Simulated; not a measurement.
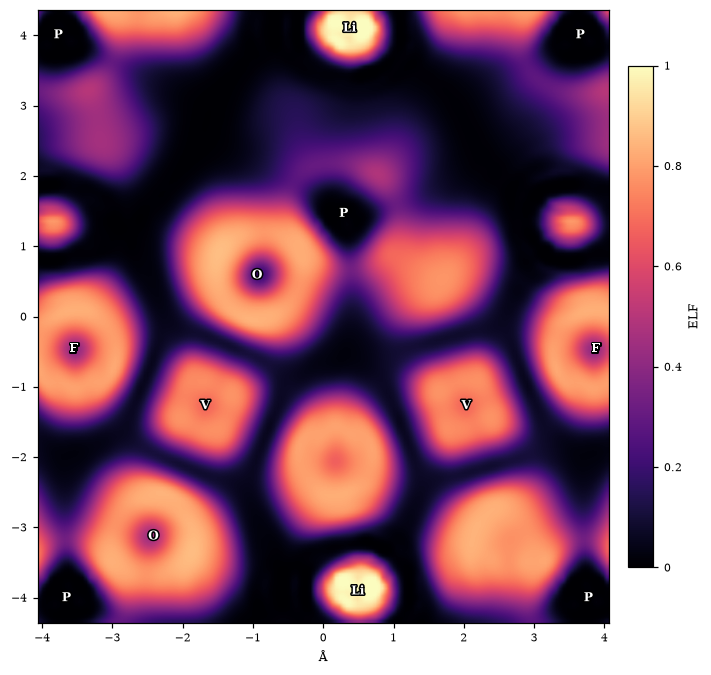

LiVPO4F. Electron localisation function on the (110) plane of the conventional cell.

Space group P-1; a structure from a database of computed crystals, not necessarily the ambient phase; not relaxed (largest force 0.7 eV/Å); computed pressure about −3 GPa in this cell; computed without spin polarisation.

Method: DFT, PBE, plane-wave PAW, default files, scalar-relativistic.

In a PAW calculation such maps are meaningful between the atoms, not at the nuclei.

The calculation's input:

```
crystal:
  lattice:
    - [5.2377348275, 0.0, 0.0]
    - [-0.7322714658, 5.3414430468, 0.0]
    - [-2.3864864848, -2.5055003308, 6.5718911137]
  atoms:
    - { symbol: Li, position: [0.26994, 0.6157665, 0.187594] }
    - { symbol: Li, position: [0.73006, 0.3842335, 0.812406] }
    - { symbol: V, position: [0.0, 0.0, 0.0] }
    - { symbol: V, position: [0.0, 0.0, 0.5] }
    - { symbol: P, position: [0.322465, 0.6407815, 0.762837] }
    - { symbol: P, position: [0.677535, 0.3592185, 0.237163] }
    - { symbol: O, position: [0.306804, 0.341446, 0.656429] }
    - { symbol: O, position: [0.693196, 0.658554, 0.343571] }
    - { symbol: O, position: [0.367811, 0.248846, 0.086557] }
    - { symbol: O, position: [0.632189, 0.751154, 0.913443] }
    - { symbol: O, position: [0.749062, 0.214043, 0.3889705] }
    - { symbol: O, position: [0.250938, 0.785957, 0.6110295] }
    - { symbol: O, position: [0.130308, 0.665756, 0.8885495] }
    - { symbol: O, position: [0.869692, 0.334244, 0.1114505] }
    - { symbol: F, position: [0.130261, 0.9264825, 0.262582] }
    - { symbol: F, position: [0.869739, 0.0735175, 0.737418] }
kpoints:
  mp_grid: { grid: [7, 7, 5] }
scf:
  occupations: { method: fermi_dirac, width: 0.05 }
hamiltonian:
  xc: pbe
  pseudopotentials: { kind: paw }
output:
  forces: true
  stress: true
  populations: true
  efg:
    quadrupole_moments_barn: { Li: -0.0401, V: -0.052, O: -0.02558 }
    contact_densities: true
  write_density: true
  write_potential: true
  elf: true
  volumetric_format: npy
```

Run with:

```sh
dft run input.yaml --threads 1 --pin off --max-ram 2560MiB --backend cpu --events-out ev --progress --plain --runs-dir out
```

Below, planes, directions and counts refer to the conventional cell (a = 5.24 Å, b = 5.39 Å, c = 7.43 Å, α = 106.89°, β = 108.74°, γ = 97.81°).

What do the fields say about this system?

Answer.
- Atoms in the plane: Li, V, P, O and F.
- Atoms just off the plane (Li, 0.5 Å away, O, 0.5 Å away and F, 0.3 Å away) can leave unmarked features too.
- P–O (1.53 Å): the ELF peaks at about 0.85 between the atoms.
- V–O (2.00 Å): the ELF peaks at about 0.85 in the valence shell of O, 0.6 Å from its nucleus, and is about 0.15 at the midpoint: no shared electron pair shows on this line.
- V–F (2.02 Å): the ELF peaks at about 0.80 in the valence shell of F, 0.6 Å from its nucleus, and is about 0.10 at the midpoint (no shared electron pair shows on this line).
- The features right at Li and V lie inside the PAW spheres, where the map follows smoothed inner orbitals and isn't to be read closely.

Does the calculation give a band gap?

Answer. It is gapless in this calculation (a metal or semimetal); semilocal functionals without U, or without the true magnetic order, often close the gap of such compounds.

Time and hardware: the run behind this (16 atoms in its input) needed 3 min on one thread of Intel Xeon Platinum 8488C (Sapphire Rapids). The host was shared, and the program was a development build.
